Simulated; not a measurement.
# Tl2MoO4 with one Tl vacancy: molecular dynamics

The plan is to see whether any ions leave their sites. Runs: 160 steps of 1 fs under a Langevin thermostat at 1200 K; 190 steps of 1 fs under a Langevin thermostat at 1920 K. Host space group P-3m1.

Method: DFT LDA, plane waves, PAW, scalar-relativistic, no spin polarisation.

## 1. The starting structure

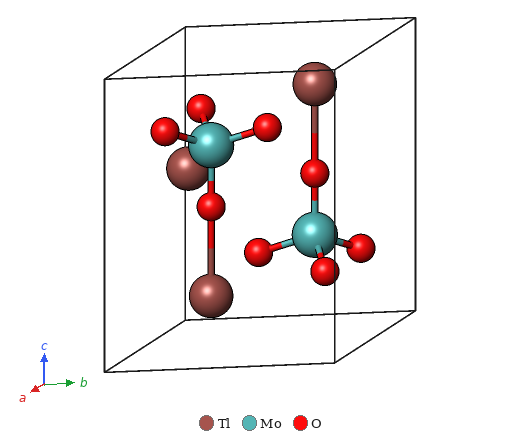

Start, viewed slightly off an axis; thallium brown, molybdenum teal, oxygen red. Each atom of the cell is drawn once.

Structure file:

```
Tl Mo O
1.0
     6.26600    0.00000    0.00000
    -3.13300    5.42652    0.00000
     0.00000    0.00000    8.10300
Tl Mo O
3 2 8
Cartesian
  0.0000 0.0000 4.0515
  3.1330 1.8088 1.4078
  0.0000 3.6177 6.6952
  3.1330 1.8088 5.5732
  0.0000 3.6177 2.5298
  3.1330 1.8088 3.8732
  0.0000 3.6177 4.2298
  -1.3923 4.4215 1.9042
  0.0000 2.0100 1.9042
  1.3923 4.4215 1.9042
  4.5253 1.0050 6.1988
  1.7407 1.0050 6.1988
  3.1330 3.4165 6.1988
```

## 2. Run 1

160 steps of 1 fs under a Langevin thermostat at 1200 K.

The input, input.yaml:

```yaml
accuracy: low
crystal:
  lattice:
    - [6.266, 0.0, 0.0]
    - [-3.133, 5.426515, 0.0]
    - [0.0, 0.0, 8.103]
  atoms:
    - { symbol: Tl, position: [0.0, 0.0, 0.5] }
    - { symbol: Tl, position: [0.6666667, 0.3333333, 0.17374] }
    - { symbol: Tl, position: [0.3333333, 0.6666667, 0.82626] }
    - { symbol: Mo, position: [0.6666667, 0.3333333, 0.6878] }
    - { symbol: Mo, position: [0.3333333, 0.6666667, 0.3122] }
    - { symbol: O, position: [0.6666667, 0.3333333, 0.478] }
    - { symbol: O, position: [0.3333333, 0.6666667, 0.522] }
    - { symbol: O, position: [0.1852, 0.8148, 0.235] }
    - { symbol: O, position: [0.1852, 0.3704, 0.235] }
    - { symbol: O, position: [0.6296, 0.8148, 0.235] }
    - { symbol: O, position: [0.8148, 0.1852, 0.765] }
    - { symbol: O, position: [0.3704, 0.1852, 0.765] }
    - { symbol: O, position: [0.8148, 0.6296, 0.765] }
basis:
  ecutwfc: 420.0
kpoints:
  mp_grid: { grid: [2, 2, 2] }
hamiltonian:
  xc: lda
scf:
  occupations: { method: fermi_dirac, width: 0.05 }
  lower_state_search: "off"
md:
  timestep: 1
  n_steps: 160
  ensemble: nvt_langevin
  temperature: 1200.0
  initial_velocities: maxwell_boltzmann
  seed: 759986
  friction: 0.05
```

Started as:

```sh
dft run input.yaml --threads 1 --pin off --max-ram 3072MiB --backend cpu --events-out ev --progress --plain --runs-dir out
```

Standard output (excerpt; [...] marks lines left out):

```text
Warning: md: disabling space-group detection — thermal motion breaks the input geometry's symmetry, so no spatial operation reduces the k-mesh or symmetrises the density; time reversal is kept, so that k and −k are solved as one point where they differ and the mesh holds both, and exact [...]
Warning: RAYON_NUM_THREADS=1 ignored (pool sized by the plan → 1); use --threads N
[...]
Pseudopotentials: kind: paw
Pseudopotential: Tl, paw, valence charge 13, recommended cutoff 420 eV (normal), Tl.paw
Pseudopotential: Mo, paw, valence charge 14, recommended cutoff 420 eV (normal), Mo.paw
Pseudopotential: O, paw, valence charge 6, recommended cutoff 420 eV (normal), O.paw
Functional definition: SPW92
[...]
Crystal: 13 atoms, lattice volume = 275.523 Å³
Basis set: ecut = 420 eV, 5367 PW (Γ)
Bands: 71, of which v1, the nominal top of the filled ones, is band 58 counted from 1 (57 counted from 0)
Symmetry: 1 space group operations
k-points: 8
[...]
SCF iter   1: F=—  HF=-47563.753795 eV  |F-HF|=—  |Δ(HF+E_count)|=         —  Δρ=1.66e-2  dr2=7.90e-1  ethr=1.77e-3  ⟨swp⟩=6.0  Hψ=2259  notcnv=0
[...]
md step     0: t =     0.00 fs  T =  1107.7 K  F+E_penalty+E_count = -47563.57660183 eV  E_kin = 1.861344 eV  (12 SCF iters)
[...]
md step     7: t =     7.00 fs  T =  1111.9 K  F+E_penalty+E_count = -47563.96074921 eV  E_kin = 1.868459 eV  (7 SCF iters)
[...]
md step    14: t =    14.00 fs  T =  1006.8 K  F+E_penalty+E_count = -47563.81708592 eV  E_kin = 1.691768 eV  (8 SCF iters)
[...]
md step    21: t =    21.00 fs  T =   892.9 K  F+E_penalty+E_count = -47563.49540294 eV  E_kin = 1.500461 eV  (8 SCF iters)
[...]
md step    28: t =    28.00 fs  T =  1248.1 K  F+E_penalty+E_count = -47563.40724652 eV  E_kin = 2.097292 eV  (7 SCF iters)
md step    29: t =    29.00 fs  T =  1172.2 K  F+E_penalty+E_count = -47563.37468351 eV  E_kin = 1.969747 eV  (9 SCF iters)
```

## 3. The log goes on: dynamics from the start

Output, continued (excerpt; [...] marks lines left out):

```text
md step    30: t =    30.00 fs  T =  1239.1 K  F+E_penalty+E_count = -47563.35434462 eV  E_kin = 2.082131 eV  (11 SCF iters)
[...]
md step    52: t =    52.00 fs  T =  1193.7 K  F+E_penalty+E_count = -47563.93736056 eV  E_kin = 2.005952 eV  (7 SCF iters)
[...]
md step    74: t =    74.00 fs  T =  1339.6 K  F+E_penalty+E_count = -47563.68412586 eV  E_kin = 2.251062 eV  (7 SCF iters)
[...]
md step    96: t =    96.00 fs  T =  1508.1 K  F+E_penalty+E_count = -47564.03365897 eV  E_kin = 2.534210 eV  (8 SCF iters)
[...]
md step   159: t =   159.00 fs  T =   701.4 K  F+E_penalty+E_count = -47563.77597116 eV  E_kin = 1.178676 eV  (8 SCF iters)
[...]
md step   160: t =   160.00 fs  T =   801.4 K  F+E_penalty+E_count = -47563.72602868 eV  E_kin = 1.346616 eV  (12 SCF iters)
SCF converged after 12 iterations
Free energy (F): -47563.726029 eV
[...]
E sigma→0 (E₀):  -47563.703873 eV
Entropy (-TS):   -0.044311 eV (-3.409 meV/atom)
Fermi energy:    3.766297 eV
[...]
--- Forces (eV/Å), atoms counted from 1 ---
  atom   1  Tl     0.39781282     0.27219720     0.01129253
  atom   2  Tl     0.10488084    -0.16765058     0.18904912
  atom   3  Tl    -0.03982717    -0.08511124     0.45368778
  atom   4  Mo     2.73042489     0.85432560    -1.29505835
  atom   5  Mo    -2.31303680     3.91209606    -0.73949115
  atom   6  O      0.43586313     1.56004386     0.86302643
  atom   7  O     -0.35342708    -0.02932807     0.84842401
  atom   8  O      2.18394579    -1.35478115     1.56399262
[...]
--- MD trajectory: 160 steps, t = 0.0 → 160.0 fs ---
  final state: T = 801.4 K   F+E_penalty+E_count = -47563.72602868 eV   E_kin = 1.346616 eV
```

It took 15 min on 1 thread of Arm Neoverse V2, shared host; peak memory 0.7 GiB.

## 4. Frames and traces

One step in 12; energies are changes from step 0; msd is the mean square displacement from the start, the centre of mass held:

```tsv
time (fs)	T (K)	potential energy change (meV/atom)	msd O (Å²)	msd Mo (Å²)	msd Tl (Å²)
0.0	1108	0.0	0.000	0.000	0.000
12.0	1063	-24.3	0.023	0.003	0.001
24.0	823	10.6	0.062	0.013	0.003
36.0	1249	24.3	0.119	0.017	0.007
48.0	977	-20.8	0.162	0.017	0.009
60.0	875	-6.3	0.221	0.013	0.010
72.0	1191	-6.2	0.268	0.013	0.010
84.0	1984	-44.0	0.306	0.027	0.011
96.0	1508	-35.2	0.359	0.032	0.017
108.0	1349	-22.3	0.427	0.043	0.019
120.0	907	-1.9	0.441	0.058	0.024
132.0	922	-7.9	0.447	0.065	0.025
144.0	1201	-22.0	0.381	0.076	0.027
156.0	988	-32.6	0.354	0.086	0.031
160.0	801	-11.5	0.351	0.088	0.033
```

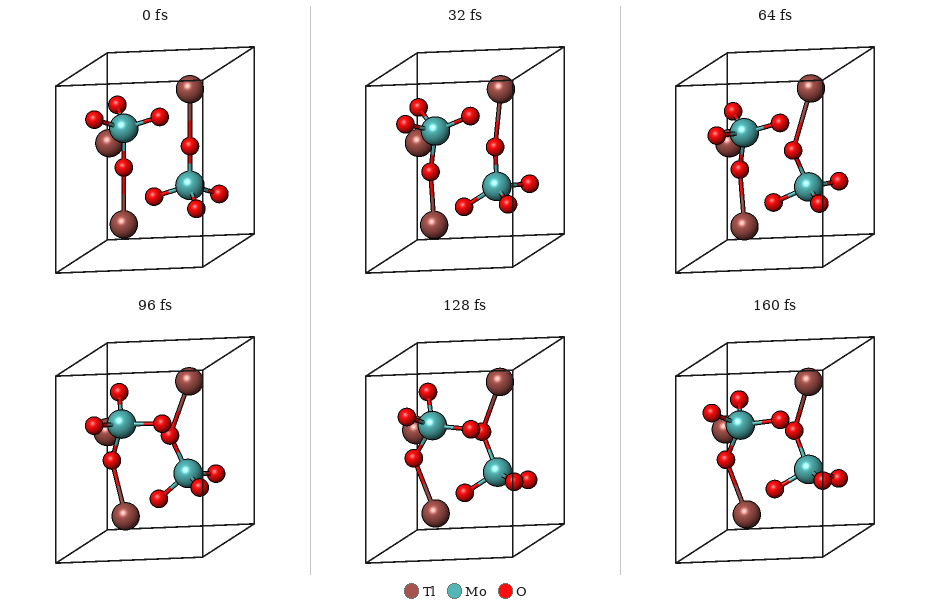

Six frames of the run, seen slightly off an axis. Each atom of the cell is drawn once. Atoms are followed across the cell's faces. Sticks are the contacts of the first frame, kept unless stretched by 40 %.

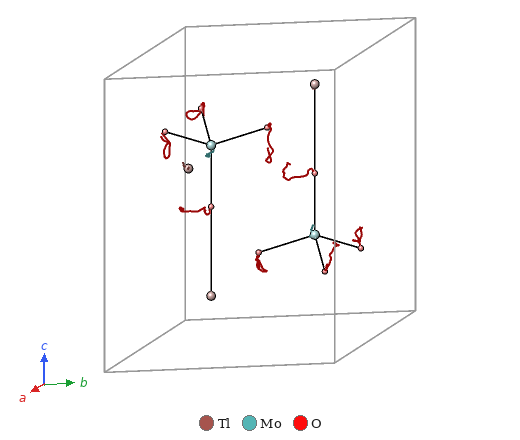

The track of every atom over the whole run, drawn from its starting place (pale balls).

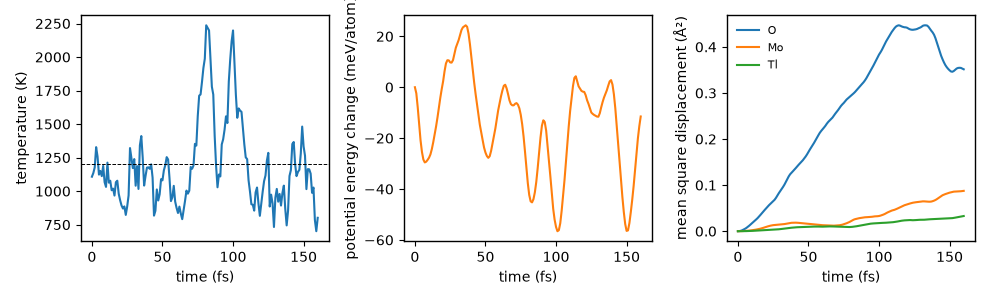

Time series of the run, each on its own scale. The dashed line is the set temperature.

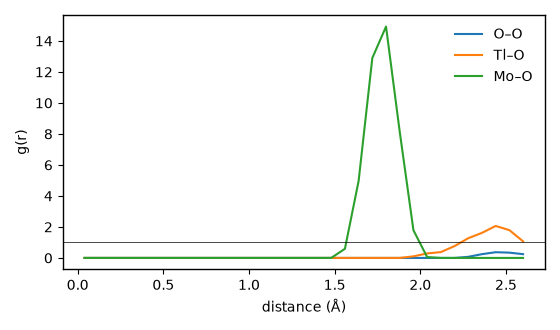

Pair distribution functions over the second half of the run, in bins of 0.08 Å, lightly smoothed, out to 2.7 Å.

First peaks of g(r) (not always the tallest), and, where a minimum follows, the mean number of second-named atoms round a first-named one up to the next minimum:

```tsv
pair	peak (Å)	height	minimum (Å)	neighbours
Mo–O	1.80	14.9	2.12	4.0
```

## 5. Snapshots as a file

Positions (Å) and forces (eV/Å):

```xyz
13
Lattice="6.266 0.000 0.000 -3.133 5.427 0.000 0.000 0.000 8.103" Properties=species:S:1:pos:R:3:forces:R:3 pbc="T T T" time_fs=20.0 T=932 dE=0.0305
Tl    0.050    0.022    4.085    0.061   -0.160    0.081
Tl    3.108    1.788    1.363    0.070    0.017   -0.368
Tl    0.001    3.643    6.676   -0.069    0.207    0.234
Mo    3.104    1.867    5.498    0.517   -2.140    0.975
Mo    0.078    3.542    2.525   -0.944    1.173    0.305
O     3.117    1.743    3.674   -0.039    0.665    2.242
O     0.109    3.489    4.331    0.271   -0.844   -1.118
O    -1.479    4.386    2.187    1.063   -0.320    0.200
O     0.041    2.040    1.567    0.241    0.524    1.146
O     1.484    4.510    2.019   -0.678   -0.346    0.367
O     4.511    0.919    6.142   -1.323    1.460   -1.310
O     1.754    0.801    6.108    1.054    1.597   -1.096
O     3.138    3.514    6.309   -0.223   -1.832   -1.657
13
Lattice="6.266 0.000 0.000 -3.133 5.427 0.000 0.000 0.000 8.103" Properties=species:S:1:pos:R:3:forces:R:3 pbc="T T T" time_fs=40.0 T=1178 dE=0.1536
Tl    0.107    0.038    4.106    0.172   -0.272    0.107
Tl    3.075    1.814    1.359   -0.045    0.025   -0.094
Tl   -0.003    3.666    6.706   -0.255    0.192   -0.208
Mo    3.119    1.875    5.427   -2.642   -0.222    1.594
Mo    0.070    3.508    2.493    1.217    2.137   -0.511
O     3.013    1.587    3.729   -0.049    0.863   -1.936
O     0.310    3.381    4.193    0.279   -1.486    1.935
O    -1.451    4.423    2.451   -0.392    0.008   -0.638
O     0.121    2.059    1.486   -0.185   -0.127    0.515
O     1.514    4.511    2.087   -0.806   -0.299   -0.083
O     4.548    1.155    5.892    3.381   -1.241    0.707
O     1.931    0.657    6.053   -0.179    0.720   -0.125
O     3.184    3.501    6.251   -0.497   -0.299   -1.264
13
Lattice="6.266 0.000 0.000 -3.133 5.427 0.000 0.000 0.000 8.103" Properties=species:S:1:pos:R:3:forces:R:3 pbc="T T T" time_fs=60.0 T=875 dE=-0.0820
Tl    0.124    0.045    4.090   -0.034    0.282   -0.061
Tl    3.104    1.827    1.326   -0.066    0.034    0.268
Tl   -0.007    3.665    6.724   -0.146   -0.325   -0.670
Mo    3.138    1.841    5.385    3.214   -1.361   -2.994
Mo    0.056    3.577    2.463    1.720   -1.071    2.566
O     2.792    1.516    3.658    0.746    1.101    0.333
O     0.369    3.040    4.099   -0.245    0.270    1.302
O    -1.511    4.355    2.448   -1.893    0.912   -0.343
O     0.155    2.036    1.687   -0.212   -0.746   -1.508
O     1.461    4.566    2.121    0.567    1.005   -0.607
O     4.881    1.262    5.672   -1.544    0.011   -0.240
O     1.893    0.806    5.917   -1.466   -1.324    2.043
O     3.181    3.465    6.006   -0.641    1.211   -0.087
13
Lattice="6.266 0.000 0.000 -3.133 5.427 0.000 0.000 0.000 8.103" Properties=species:S:1:pos:R:3:forces:R:3 pbc="T T T" time_fs=80.0 T=1988 dE=-0.4899
Tl    0.098    0.012    4.084    0.118    0.178    0.264
Tl    3.068    1.821    1.304   -0.194    0.051    0.167
Tl    0.021    3.622    6.676    0.094   -0.472   -0.482
Mo    3.161    1.746    5.331   -2.260    0.137    1.108
Mo    0.016    3.594    2.558    0.842   -4.138    0.300
O     2.749    1.442    3.708    0.199   -0.130   -2.131
O     0.332    2.852    4.175   -0.847    1.204   -0.893
O    -1.637    4.320    2.393    0.613   -0.042    0.253
O     0.187    2.091    1.497   -0.377    2.772    1.261
O     1.415    4.604    2.250   -0.256    0.688   -0.051
O     4.809    1.119    5.554    0.084   -0.474    0.427
O     1.693    0.982    6.095    1.682    0.015   -0.018
O     3.098    3.484    5.681    0.302    0.211   -0.205
13
Lattice="6.266 0.000 0.000 -3.133 5.427 0.000 0.000 0.000 8.103" Properties=species:S:1:pos:R:3:forces:R:3 pbc="T T T" time_fs=100.0 T=2198 dE=-0.7137
Tl    0.072   -0.069    4.114   -0.281    0.602   -0.412
Tl    2.986    1.835    1.306   -0.091   -0.033    0.090
Tl    0.021    3.595    6.588   -0.004   -0.479   -0.277
Mo    3.092    1.718    5.301   -0.177   -1.161   -0.666
Mo    0.009    3.532    2.604    2.989   -1.230    1.492
O     2.892    1.096    3.634   -0.676    0.838    1.184
O     0.157    2.766    4.239   -0.214    0.261   -0.251
O    -1.494    4.238    2.254   -2.871    1.582    0.007
O     0.123    2.268    1.438    0.560   -0.593   -0.606
O     1.414    4.621    2.446    0.173    0.199   -0.076
O     4.744    1.066    5.571   -1.250    0.121    0.770
O     1.735    1.087    6.348    1.965    0.593   -1.321
O     3.222    3.504    5.429   -0.123   -0.700    0.067
13
Lattice="6.266 0.000 0.000 -3.133 5.427 0.000 0.000 0.000 8.103" Properties=species:S:1:pos:R:3:forces:R:3 pbc="T T T" time_fs=120.0 T=907 dE=-0.0241
Tl    0.067   -0.117    4.151   -0.385    1.119   -0.600
Tl    2.968    1.850    1.386    0.019   -0.264   -0.003
Tl    0.005    3.634    6.576   -0.184   -0.333   -0.006
Mo    3.068    1.743    5.245    4.115   -3.439    1.143
Mo    0.036    3.534    2.654   -0.883    1.530   -0.128
O     3.020    0.903    3.720   -1.310    0.464   -1.048
O    -0.033    2.752    4.294    0.230    0.756   -1.347
O    -1.517    4.346    2.084    1.650   -1.111    1.428
O     0.197    2.197    1.527    0.740    0.966    0.588
O     1.378    4.814    2.662   -0.759   -2.372   -0.452
O     4.652    1.119    5.903   -1.066    0.287   -0.706
O     1.962    1.097    6.367   -2.041   -0.441    0.996
O     3.293    3.449    5.313   -0.124    2.837    0.134
13
Lattice="6.266 0.000 0.000 -3.133 5.427 0.000 0.000 0.000 8.103" Properties=species:S:1:pos:R:3:forces:R:3 pbc="T T T" time_fs=140.0 T=1113 dE=0.0134
Tl    0.030   -0.141    4.199   -0.259    1.874   -0.781
Tl    2.956    1.809    1.388   -0.196   -0.186   -0.047
Tl    0.028    3.595    6.577   -0.042   -0.223    0.067
Mo    3.134    1.732    5.253   -2.441   -0.042    2.224
Mo    0.030    3.546    2.712    5.678   -3.244    3.459
O     3.020    0.917    3.713   -0.840    0.745   -0.438
O    -0.189    2.768    4.405    0.174    1.117   -1.753
O    -1.341    4.223    2.127   -4.207    2.075   -1.553
O     0.332    2.060    1.792    0.355    1.197    0.070
O     1.462    4.740    2.738   -0.933   -1.678   -0.443
O     4.522    1.027    5.933    1.493   -0.616    0.564
O     1.813    1.107    6.351    1.262    0.979   -1.782
O     3.296    3.579    5.378   -0.045   -1.999    0.414
13
Lattice="6.266 0.000 0.000 -3.133 5.427 0.000 0.000 0.000 8.103" Properties=species:S:1:pos:R:3:forces:R:3 pbc="T T T" time_fs=160.0 T=801 dE=-0.1494
Tl   -0.031   -0.170    4.189    0.398    0.272    0.011
Tl    2.902    1.856    1.355    0.105   -0.168    0.189
Tl    0.017    3.561    6.579   -0.040   -0.085    0.454
Mo    3.186    1.672    5.279    2.730    0.854   -1.295
Mo    0.039    3.573    2.793   -2.313    3.912   -0.740
O     2.915    0.927    3.649    0.436    1.560    0.863
O    -0.133    2.864    4.375   -0.353   -0.029    0.848
O    -1.571    4.325    2.096    2.184   -1.355    1.564
O     0.408    2.194    1.911    0.663   -1.722   -1.792
O     1.437    4.720    2.729   -0.356   -1.162   -0.286
O     4.619    0.923    6.064   -0.688    0.076   -0.887
O     1.814    1.115    6.019   -2.828   -1.214    2.110
O     3.232    3.486    5.669    0.063   -0.940   -1.040
```

On run 1: Against a set 1200 K the second half averages 1263 K with a spread of 391 K (in equilibrium 13 atoms would scatter by about 272 K, over a far longer run). The atom that moves most swings out by 0.94 Å (the median distance to the nearest neighbour, bonds to H left out, is 1.73 Å), and none ends a neighbour distance from its start.

## 6. Run 2

190 steps of 1 fs under a Langevin thermostat at 1920 K, starting from the last frame of an earlier run, with new velocities.

The input, input.yaml:

```yaml
accuracy: low
crystal:
  lattice:
    - [6.266, 0.0, 0.0]
    - [-3.133, 5.426515, 0.0]
    - [0.0, 0.0, 8.103]
  atoms:
    - { symbol: Tl, position: [-0.02055545, -0.03132891, 0.51696132] }
    - { symbol: Tl, position: [0.63416608, 0.34196242, 0.16721852] }
    - { symbol: Tl, position: [0.33079777, 0.65628093, 0.81192625] }
    - { symbol: Mo, position: [0.66247889, 0.30810017, 0.65149177] }
    - { symbol: Mo, position: [0.33550103, 0.65838563, 0.34466787] }
    - { symbol: O, position: [0.55068562, 0.17082773, 0.45037301] }
    - { symbol: O, position: [0.24257049, 0.52773327, 0.53995138] }
    - { symbol: O, position: [0.14775797, 0.79710461, 0.25868529] }
    - { symbol: O, position: [0.2673845, 0.40437981, 0.23587028] }
    - { symbol: O, position: [0.66415624, 0.86975631, 0.33676218] }
    - { symbol: O, position: [0.82219565, 0.17016011, 0.74841104] }
    - { symbol: O, position: [0.39232702, 0.20552348, 0.74277808] }
    - { symbol: O, position: [0.83703066, 0.64238858, 0.69960354] }
basis:
  ecutwfc: 420.0
kpoints:
  mp_grid: { grid: [2, 2, 2] }
hamiltonian:
  xc: lda
scf:
  occupations: { method: fermi_dirac, width: 0.05 }
  lower_state_search: "off"
md:
  timestep: 1
  n_steps: 190
  ensemble: nvt_langevin
  temperature: 1920.0
  initial_velocities: maxwell_boltzmann
  seed: 787996
  friction: 0.005
```

Started as:

```sh
dft run input.yaml --threads 1 --pin off --max-ram 3072MiB --backend cpu --events-out ev --progress --plain --runs-dir out
```

Standard output (excerpt; [...] marks lines left out):

```text
Warning: md: disabling space-group detection — thermal motion breaks the input geometry's symmetry, so no spatial operation reduces the k-mesh or symmetrises the density; time reversal is kept, so that k and −k are solved as one point where they differ and the mesh holds both, and exact [...]
Warning: RAYON_NUM_THREADS=1 ignored (pool sized by the plan → 1); use --threads N
[...]
[... 5 set-up lines as earlier in the session ...]
[...]
Crystal: 13 atoms, lattice volume = 275.523 Å³
Basis set: ecut = 420 eV, 5367 PW (Γ)
Bands: 71, of which v1, the nominal top of the filled ones, is band 58 counted from 1 (57 counted from 0)
[... 1 set-up line as earlier in the session ...]
k-points: 8
[...]
SCF iter   1: F=—  HF=-47563.892254 eV  |F-HF|=—  |Δ(HF+E_count)|=         —  Δρ=1.60e-2  dr2=7.46e-1  ethr=1.77e-3  ⟨swp⟩=6.0  Hψ=2193  notcnv=0
[...]
md step     0: t =     0.00 fs  T =  1772.3 K  F+E_penalty+E_count = -47563.72602851 eV  E_kin = 2.978150 eV  (17 SCF iters)
[...]
md step     7: t =     7.00 fs  T =  2169.4 K  F+E_penalty+E_count = -47563.87933254 eV  E_kin = 3.645419 eV  (7 SCF iters)
[...]
md step    14: t =    14.00 fs  T =  2015.1 K  F+E_penalty+E_count = -47563.81911434 eV  E_kin = 3.386209 eV  (8 SCF iters)
[...]
md step    21: t =    21.00 fs  T =  1803.0 K  F+E_penalty+E_count = -47563.80626380 eV  E_kin = 3.029726 eV  (7 SCF iters)
[...]
md step    27: t =    27.00 fs  T =  1802.2 K  F+E_penalty+E_count = -47564.10361966 eV  E_kin = 3.028370 eV  (7 SCF iters)
md step    28: t =    28.00 fs  T =  1836.8 K  F+E_penalty+E_count = -47564.11901940 eV  E_kin = 3.086578 eV  (8 SCF iters)
```

## 7. The output, continued: dynamics from the last frame of the run before

The log, continued (excerpt; [...] marks lines left out):

```text
md step    29: t =    29.00 fs  T =  2012.6 K  F+E_penalty+E_count = -47564.12674958 eV  E_kin = 3.381944 eV  (7 SCF iters)
[...]
md step    49: t =    49.00 fs  T =  1180.5 K  F+E_penalty+E_count = -47563.34124252 eV  E_kin = 1.983674 eV  (8 SCF iters)
[...]
md step    69: t =    69.00 fs  T =  1307.0 K  F+E_penalty+E_count = -47563.12131423 eV  E_kin = 2.196293 eV  (6 SCF iters)
[...]
md step    89: t =    89.00 fs  T =  1237.0 K  F+E_penalty+E_count = -47563.07500282 eV  E_kin = 2.078651 eV  (7 SCF iters)
[...]
md step   189: t =   189.00 fs  T =  1285.7 K  F+E_penalty+E_count = -47562.40828315 eV  E_kin = 2.160533 eV  (7 SCF iters)
[...]
md step   190: t =   190.00 fs  T =  1354.1 K  F+E_penalty+E_count = -47562.40889831 eV  E_kin = 2.275470 eV  (11 SCF iters)
SCF converged after 11 iterations
Free energy (F): -47562.408898 eV
[...]
E sigma→0 (E₀):  -47562.389800 eV
Entropy (-TS):   -0.038198 eV (-2.938 meV/atom)
Fermi energy:    3.500221 eV
[...]
--- Forces (eV/Å), atoms counted from 1 ---
  atom   1  Tl     0.17451499     0.01184095     0.62843282
  atom   2  Tl    -0.13618536    -0.36615133     0.49849236
  atom   3  Tl    -0.46196401     0.06819323    -0.13933026
  atom   4  Mo     1.20044662     1.55739584    -1.11060317
  atom   5  Mo    -5.32921428     2.02157926     0.38280428
  atom   6  O     -0.63746413    -1.08410652    -1.58834333
  atom   7  O     -0.23986961    -0.43495061     0.82195429
  atom   8  O      2.33926066    -1.61137011    -0.21213836
[...]
--- MD trajectory: 190 steps, t = 0.0 → 190.0 fs ---
  final state: T = 1354.1 K   F+E_penalty+E_count = -47562.40889831 eV   E_kin = 2.275470 eV
```

It took 16 min on 1 thread of Arm Neoverse V2, shared host; peak memory 0.63 GiB.

[end of part 1 of 2]
